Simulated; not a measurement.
**23Na NMR of paramagnetic Na3CrF6**

Wanted: contact shifts and dipolar anisotropies of 23Na and 19F in paramagnetic Na3CrF6 at 330 K.

Main program and level: unnamed code; DFT, PBEsol+U, plane-wave PAW, default files (PAW set soft_2), collinear spin, scalar-relativistic.

## (1) Set-up

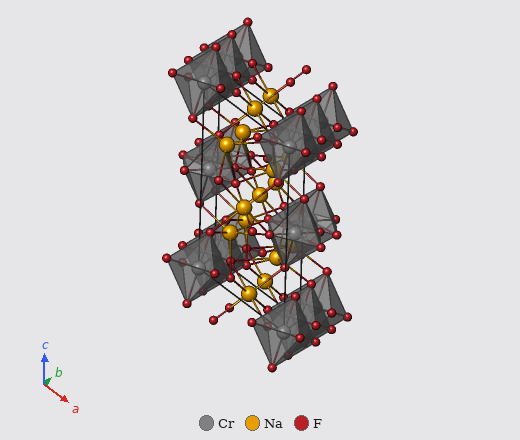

The starting structure, seen slightly off an axis (chromium grey, sodium orange, fluorine red). 1×2×1 cells are drawn. Some periodic images of atoms are drawn too.

The cell is an entry of the Crystallography Open Database; it need not be the form that is stable at ambient conditions. The atoms were relaxed beforehand at this level of theory at fixed cell, with all moments parallel.

## (2) Saturated spin state

With all Cr moments parallel, the spin density at each nucleus is that of the fully magnetised paramagnet. A Hubbard U holds the open shell closer to the ion than the plain functional does, which changes how much spin reaches the ligands.

Contents of input.yaml:

```yaml
crystal:
  lattice:
    - [5.4913, 0.0, 0.0]
    - [0.0, 5.7021, 0.0]
    - [-5.43791875, 0.0, 7.9124515212]
  atoms:
    - { symbol: Cr, position: [0.0, 0.5, 0.5], spin: 3.0 }
    - { symbol: Cr, position: [0.0, 0.0, 0.0], spin: 3.0 }
    - { symbol: Na, position: [0.5, 0.5, 0.0] }
    - { symbol: Na, position: [0.5, 0.0, 0.5] }
    - { symbol: Na, position: [0.2708532981, 0.4428124052, 0.2550799997] }
    - { symbol: Na, position: [0.7291467019, 0.9428124052, 0.2449200003] }
    - { symbol: Na, position: [0.7291467019, 0.5571875948, 0.7449200003] }
    - { symbol: Na, position: [0.2708532981, 0.0571875948, 0.7550799997] }
    - { symbol: F, position: [0.6619975891, 0.6769649103, 0.4479429731] }
    - { symbol: F, position: [0.3380024109, 0.1769649103, 0.0520570269] }
    - { symbol: F, position: [0.3380024109, 0.3230350897, 0.5520570269] }
    - { symbol: F, position: [0.6619975891, 0.8230350897, 0.9479429731] }
    - { symbol: F, position: [0.2374570646, 0.7794826969, 0.570514209] }
    - { symbol: F, position: [0.7625429354, 0.2794826969, 0.929485791] }
    - { symbol: F, position: [0.7625429354, 0.2205173031, 0.429485791] }
    - { symbol: F, position: [0.2374570646, 0.7205173031, 0.070514209] }
    - { symbol: F, position: [0.8895096279, 0.5554125399, 0.2737482176] }
    - { symbol: F, position: [0.1104903721, 0.0554125399, 0.2262517824] }
    - { symbol: F, position: [0.1104903721, 0.4445874601, 0.7262517824] }
    - { symbol: F, position: [0.8895096279, 0.9445874601, 0.7737482176] }
magnetization:
  spin_polarized: true
kpoints:
  mp_grid: { grid: [5, 4, 3] }
scf:
  lower_state_search: "off"
  occupations: { method: fermi_dirac, width: 0.02 }
hamiltonian:
  xc: pbesol
  hubbard: [{ species: Cr, l: d, u_eff: 3.7 }]
output:
  efg:
    contact_densities: true
    quadrupole_moments_barn: { Cr: -0.15, Na: 0.104 }
  forces: false
  write_density: true
  write_potential: true
  elf: true
  volumetric_format: npy
```

Command:

```bash
> dft run input.yaml --threads 4 --pin off --max-ram 16384MiB --backend cpu --events-out ev --progress --plain --runs-dir out
```

Numbers of over 12 decimals in the logs are rounded to 6 here.

Output:

```text
[a pick of lines, long numbers rounded; other set-up, energy and force rows are left out]
Functional definition: PBEsol
Crystal: 20 atoms, lattice volume = 247.754 Å³
Basis set: ecut = 420 eV, 4853 PW (Γ)
Symmetry: 4 space group operations
Magnetic group: BNS 14.75 (UNI 82), of the structure as read, at distance tolerance 6.3e-5 Å
k-points: 24 of 60
Functional: x = pbesol(κ = 0.804, μ = 0.123457), c = pbesol(β = 0.046)
SCF iter   1: F=—  HF=-25192.823287 eV  |F-HF|=—  |Δ(HF+E_count)|=         —  Δρ=1.17e-1 (↑1.17e-1 ↓8.12e-2)  dr2=7.01e1  dr2_m=2.34e0  M=6.000 μB ∫|m|=7.546 μB  β_m=0.30  ethr=3.10e-3  ⟨swp⟩=5.6  Hψ=17772  notcnv=0  defer=109
preconditioner: auto → Resta (q_TF=auto, 2.552 Å⁻¹)  ε∞=3.9  [insulator: Δε(μ)=1.633 eV  Ē_g=13.903 eV  σ=0.020 eV  W_gap=1.00  n_scr=66 (ndim 8)  ℏωp=23.8 eV  f_vac=0.006  D(μ)=0.00/eV (n_scr^D=0)  ε∞_Penn≈3.9]
SCF iter   2: F=—  HF=-25178.687607 eV  |F-HF|=—  |Δ(HF+E_count)|=    1.41e1  Δρ=3.77e-2 (↑3.77e-2 ↓3.50e-2)  dr2=1.03e1  dr2_m=5.12e-1  M=6.000 μB ∫|m|=6.801 μB  β_m=0.30  ethr=3.10e-3  ⟨swp⟩=3.0  Hψ=10402  notcnv=0  defer=816
SCF iter   3: F=—  HF=-25177.605118 eV  |F-HF|=—  |Δ(HF+E_count)|=    1.08e0  Δρ=2.55e-2 (↑2.55e-2 ↓2.34e-2)  dr2=5.30e0  dr2_m=2.64e-1  M=6.000 μB ∫|m|=6.723 μB  β_m=0.64  ethr=3.10e-3  ⟨swp⟩=2.3  Hψ=7056  notcnv=0  defer=824
SCF iter   4: F=—  HF=-25176.803097 eV  |F-HF|=—  |Δ(HF+E_count)|=   8.02e-1  Δρ=6.88e-3 (↑5.63e-3 ↓6.88e-3)  dr2=3.96e-1  dr2_m=4.91e-3  M=6.000 μB ∫|m|=6.491 μB  β_m=0.67  ethr=3.10e-3  ⟨swp⟩=2.8  Hψ=9786  notcnv=0  defer=789
SCF iter   5: F=—  HF=-25176.702138 eV  |F-HF|=—  |Δ(HF+E_count)|=   1.01e-1  Δρ=4.35e-3 (↑4.35e-3 ↓2.53e-3)  dr2=1.01e-1  dr2_m=5.01e-3  M=6.000 μB ∫|m|=6.411 μB  β_m=0.67  ethr=2.39e-4  ⟨swp⟩=2.8  Hψ=7591  notcnv=0  defer=781
SCF iter   6: F=—  HF=-25176.691809 eV  |F-HF|=—  |Δ(HF+E_count)|=   1.03e-2  Δρ=1.75e-3 (↑1.37e-3 ↓1.75e-3)  dr2=2.00e-2  dr2_m=3.85e-4  M=6.000 μB ∫|m|=6.405 μB  β_m=0.71  ethr=6.07e-5  ⟨swp⟩=2.6  Hψ=8540  notcnv=0  defer=773
SCF iter   7: F=—  HF=-25176.695467 eV  |F-HF|=—  |Δ(HF+E_count)|=   3.66e-3  Δρ=4.97e-4 (↑4.38e-4 ↓4.97e-4)  dr2=1.67e-3  dr2_m=6.09e-5  M=6.000 μB ∫|m|=6.395 μB  β_m=0.76  ethr=1.20e-5  ⟨swp⟩=2.2  Hψ=9020  notcnv=0  defer=773
SCF iter   8: F=—  HF=-25176.696548 eV  |F-HF|=—  |Δ(HF+E_count)|=   1.08e-3  Δρ=1.04e-4 (↑1.00e-4 ↓1.04e-4)  dr2=1.28e-4  dr2_m=1.71e-6  M=6.000 μB ∫|m|=6.393 μB  β_m=0.82  ethr=1.00e-6  ⟨swp⟩=2.6  Hψ=8154  notcnv=0  defer=773
SCF iter   9: F=—  HF=-25176.696699 eV  |F-HF|=—  |Δ(HF+E_count)|=   1.51e-4  Δρ=5.02e-5 (↑5.02e-5 ↓4.96e-5)  dr2=2.49e-5  dr2_m=1.72e-7  M=6.000 μB ∫|m|=6.393 μB  β_m=0.91  ethr=7.73e-8  ⟨swp⟩=2.0  Hψ=8273  notcnv=0  defer=773
SCF iter  10: F=—  HF=-25176.696707 eV  |F-HF|=—  |Δ(HF+E_count)|=   8.19e-6  Δρ=3.19e-5 (↑3.19e-5 ↓3.01e-5)  dr2=5.84e-6  dr2_m=4.15e-8  M=6.000 μB ∫|m|=6.393 μB  β_m=0.78  ethr=1.50e-8  ⟨swp⟩=2.0  Hψ=7598  notcnv=0  defer=773
SCF iter  11: F=—  HF=-25176.696707 eV  |F-HF|=—  |Δ(HF+E_count)|=   4.77e-7  Δρ=1.10e-5 (↑1.10e-5 ↓7.92e-6)  dr2=6.64e-7  dr2_m=1.66e-8  M=6.000 μB ∫|m|=6.393 μB  β_m=0.89  ethr=3.52e-9  ⟨swp⟩=2.0  Hψ=7627  notcnv=0  defer=773
SCF iter  12: F=-25176.696707 eV  HF=-25176.696707 eV  |F-HF|=1.34e-8  |Δ(HF+E_count)|=   3.11e-7  Δρ=3.68e-6 (↑3.68e-6 ↓2.74e-6)  dr2=9.67e-8  dr2_m=1.52e-9  M=6.000 μB ∫|m|=6.393 μB  ethr=6.02e-11  ⟨swp⟩=9.9  Hψ=21284  notcnv=0
SCF 1 converged in 12 iterations: F = -25176.696707 eV  dr2 = 9.67e-8
SCF converged after 12 iterations
Magnetization: 6.0000 μB (86.0000 up, 80.0000 down)
Absolute magnetization: 6.4148 μB (∫|ρ↑−ρ↓|, with the PAW one-centre terms)
Per-site moments (μB) at R_I (Å): [(2.402523, 0.789395), (2.402523, 0.789395), (-8.538456261622032e-5, 0.916611), (-8.538456261592886e-5, 0.916611), (0.000547677, 0.945576), (0.000547677, 0.945576), (0.000547677, 0.945576), (0.000547677, 0.945576), (0.00394311, 0.789395), (0.00394311, 0.789395), (0.00394311, 0.789395), (0.00394311, 0.789395), (0.00277286, 0.793277), (0.00277286, 0.793277), (0.00277286, 0.793277), (0.00277286, 0.793277), (0.00248543, 0.792768), (0.00248543, 0.792768), (0.00248543, 0.792768), (0.00248543, 0.792768)]
Free energy (F): -25176.696707 eV
Fermi energy:    5.019650 eV
--- PAW observables at the nuclei: V_zz in 10²¹ V/m², potentials from the cell's mean, atoms counted from 1 ---
  atom   1  Cr V_zz =    -0.365982   η = 0.4503   by run symmetry: allowed   C_q = +1.3274 MHz
            electrostatic potential = -2851.410514 V   contact ρ = 76138.713922 e/Å³   contact ρ_s (e/Å³): all electrons -2.786537, valence +2.991463
  atom   2  Cr V_zz =    -0.365982   η = 0.4503   by run symmetry: allowed   C_q = +1.3274 MHz
            electrostatic potential = -2851.410514 V   contact ρ = 76138.713922 e/Å³   contact ρ_s (e/Å³): all electrons -2.786537, valence +2.991463
  atom   3  Na V_zz =    -0.412996   η = 0.3934   by run symmetry: allowed   C_q = -1.0386 MHz
            electrostatic potential = -977.326095 V   contact ρ = 5875.874309 e/Å³   contact ρ_s (e/Å³): all electrons +0.000447, valence +0.000110
  atom   4  Na V_zz =    -0.412996   η = 0.3934   by run symmetry: allowed   C_q = -1.0386 MHz
            electrostatic potential = -977.326095 V   contact ρ = 5875.874309 e/Å³   contact ρ_s (e/Å³): all electrons +0.000447, valence +0.000110
  atom   5  Na V_zz =    -0.656871   η = 0.5088   by run symmetry: allowed   C_q = -1.6518 MHz
            electrostatic potential = -976.881196 V   contact ρ = 5875.643500 e/Å³   contact ρ_s (e/Å³): all electrons +0.020147, valence +0.019561
  atom   6  Na V_zz =    -0.656871   η = 0.5088   by run symmetry: allowed   C_q = -1.6518 MHz
            electrostatic potential = -976.881196 V   contact ρ = 5875.643500 e/Å³   contact ρ_s (e/Å³): all electrons +0.020147, valence +0.019561
  atom   7  Na V_zz =    -0.656871   η = 0.5088   by run symmetry: allowed   C_q = -1.6518 MHz
            electrostatic potential = -976.881196 V   contact ρ = 5875.643500 e/Å³   contact ρ_s (e/Å³): all electrons +0.020147, valence +0.019561
  atom   8  Na V_zz =    -0.656871   η = 0.5088   by run symmetry: allowed   C_q = -1.6518 MHz
            electrostatic potential = -976.881196 V   contact ρ = 5875.643500 e/Å³   contact ρ_s (e/Å³): all electrons +0.020147, valence +0.019561
  atom   9  F  V_zz =    +7.872044   η = 0.0622   by run symmetry: allowed
            electrostatic potential = -735.038201 V   contact ρ = 3108.819934 e/Å³   contact ρ_s (e/Å³): all electrons -0.040322, valence -0.035150
  atom  10  F  V_zz =    +7.872044   η = 0.0622   by run symmetry: allowed
            electrostatic potential = -735.038201 V   contact ρ = 3108.819934 e/Å³   contact ρ_s (e/Å³): all electrons -0.040322, valence -0.035150
  atom  11  F  V_zz =    +7.872044   η = 0.0622   by run symmetry: allowed
            electrostatic potential = -735.038201 V   contact ρ = 3108.819934 e/Å³   contact ρ_s (e/Å³): all electrons -0.040322, valence -0.035150
  atom  12  F  V_zz =    +7.872044   η = 0.0622   by run symmetry: allowed
            electrostatic potential = -735.038201 V   contact ρ = 3108.819934 e/Å³   contact ρ_s (e/Å³): all electrons -0.040322, valence -0.035150
  atom  13  F  V_zz =    +8.185799   η = 0.0865   by run symmetry: allowed
            electrostatic potential = -735.091509 V   contact ρ = 3108.826928 e/Å³   contact ρ_s (e/Å³): all electrons -0.039535, valence -0.036750
  atom  14  F  V_zz =    +8.185799   η = 0.0865   by run symmetry: allowed
            electrostatic potential = -735.091509 V   contact ρ = 3108.826928 e/Å³   contact ρ_s (e/Å³): all electrons -0.039535, valence -0.036750
  atom  15  F  V_zz =    +8.185799   η = 0.0865   by run symmetry: allowed
            electrostatic potential = -735.091509 V   contact ρ = 3108.826928 e/Å³   contact ρ_s (e/Å³): all electrons -0.039535, valence -0.036750
  atom  16  F  V_zz =    +8.185799   η = 0.0865   by run symmetry: allowed
            electrostatic potential = -735.091509 V   contact ρ = 3108.826928 e/Å³   contact ρ_s (e/Å³): all electrons -0.039535, valence -0.036750
  atom  17  F  V_zz =    +7.948789   η = 0.1592   by run symmetry: allowed
            electrostatic potential = -735.045864 V   contact ρ = 3108.761985 e/Å³   contact ρ_s (e/Å³): all electrons -0.039954, valence -0.037878
  atom  18  F  V_zz =    +7.948789   η = 0.1592   by run symmetry: allowed
            electrostatic potential = -735.045864 V   contact ρ = 3108.761985 e/Å³   contact ρ_s (e/Å³): all electrons -0.039954, valence -0.037878
  atom  19  F  V_zz =    +7.948789   η = 0.1592   by run symmetry: allowed
            electrostatic potential = -735.045864 V   contact ρ = 3108.761985 e/Å³   contact ρ_s (e/Å³): all electrons -0.039954, valence -0.037878
  atom  20  F  V_zz =    +7.948789   η = 0.1592   by run symmetry: allowed
            electrostatic potential = -735.045864 V   contact ρ = 3108.761985 e/Å³   contact ρ_s (e/Å³): all electrons -0.039954, valence -0.037878
--- Band table (eV; the first three rows and the last of 48) ---
  k-point 0 ↑: bands = ["-68.6647", "-68.6647", "-45.3857", "-45.3842", "-45.3838", "-45.3829", "-45.0230", "-45.0230", "-40.1249", "-40.1248", "-40.1147", "-40.1147", "-40.0980", "-40.0980", "-18.5437", "-18.5144", "-18.3417", "-18.3365", "-18.1830", "-18.1821", "-18.1609", "-18.1574", "-18.0709", "-18.0467", "-18.0250", "-17.9834", "-17.4800", "-17.4760", "-17.4741", "-17.4471", "-17.4383", "-17.4268", "-17.4147",  [...]
  k-point 1 ↑: bands = ["-68.6647", "-68.6647", "-45.3850", "-45.3841", "-45.3839", "-45.3837", "-45.0230", "-45.0230", "-40.1249", "-40.1249", "-40.1147", "-40.1147", "-40.0980", "-40.0980", "-18.5567", "-18.5429", "-18.3110", "-18.3034", "-18.2192", "-18.2085", "-18.1601", "-18.1545", "-18.0482", "-18.0415", "-17.9994", "-17.9844", "-17.4761", "-17.4748", "-17.4706", "-17.4433", "-17.4419", "-17.4360", "-17.4036",  [...]
  k-point 2 ↑: bands = ["-68.6647", "-68.6647", "-45.3854", "-45.3842", "-45.3841", "-45.3833", "-45.0230", "-45.0230", "-40.1249", "-40.1249", "-40.1147", "-40.1147", "-40.0980", "-40.0980", "-18.5688", "-18.5624", "-18.3084", "-18.2756", "-18.2224", "-18.1825", "-18.1431", "-18.1228", "-18.0864", "-18.0514", "-18.0405", "-17.9882", "-17.4708", "-17.4584", "-17.4477", "-17.4473", "-17.4139", "-17.4030", "-17.4010",  [...]
  k-point 23 ↓: bands = ["-65.6207", "-65.6207", "-45.3832", "-45.3832", "-45.3809", "-45.3809", "-45.0225", "-45.0225", "-37.1621", "-37.1621", "-37.1476", "-37.1476", "-37.1069", "-37.1069", "-18.5322", "-18.5322", "-18.2832", "-18.2832", "-18.2155", "-18.2155", "-18.1099", "-18.1099", "-18.0436", "-18.0436", "-17.9522", "-17.9522", "-17.4626", "-17.4626", "-17.4468", "-17.4468", "-17.4287", "-17.4287", "-17.3867", [...]
Occupation matrices written to <dir>
```

The job ended after 26 s (4 threads of Arm Neoverse V2, shared host; peak memory 1.6 GiB; 99 s of CPU time).

The cell holds 6.00 μB on 2 Cr, so S = 1.50. The contact field is B = (2μ₀/3) μB ρ_s, 7.769 T for 1 e/Å³, and A_iso = γB/(2πS) sums over all ions. The valence part leaves out the polarisation of the shells that the files keep in the core (H has none; for Li and Na most or all inner electrons count as valence):

```csv
site,atom,atoms in cell,links to Cr,field (T),valence part (T),A_iso (MHz)
Na(1),3,2,6 Cr through links of 140 to 146° (6),0.00347,8.5e-4,0.0261
Na(2),5,4,"4 Cr through links of 81 to 89° (2), 93 to 98° (3), 103 to 109° (2) and 126° (1)",0.157,0.152,1.18
F(1),9,4,bonded to 1 Cr at 1.91 Å,-0.313,-0.273,-8.37
F(2),13,4,bonded to 1 Cr at 1.92 Å,-0.307,-0.286,-8.21
F(3),17,4,bonded to 1 Cr at 1.92 Å,-0.310,-0.294,-8.29
```

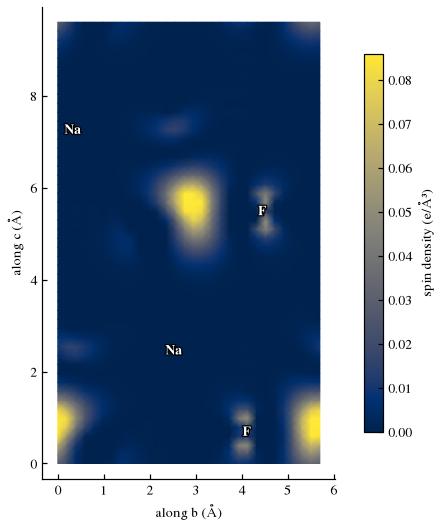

Spin density in the bc plane at fractional x = 0.237, with atoms of Na and F within 0.2 Å of it.

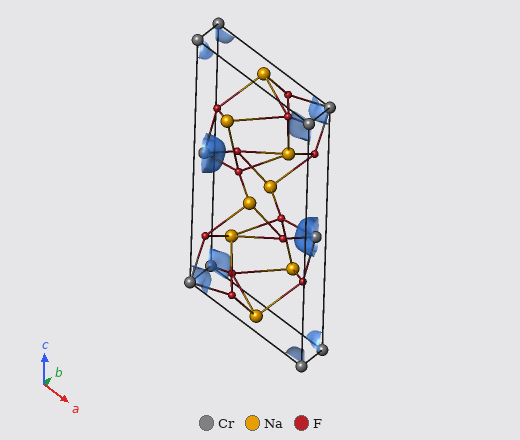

Surface of spin density = 0.35 e/Å³, which holds about 70 % of the integral of its size. Bonds to atoms that aren't drawn are left out.

(Part 1 of 2 ends here.)

[Logs are printed without paths, hosts, clocks, repeated set-up lines and the standing remarks that a program may print on its own settings, such as how far it seeks lower states.]

[Hosts, paths, dates, database ids (printed as entryN), source tags and the programs' standing remarks are cut or masked in the printed files.]
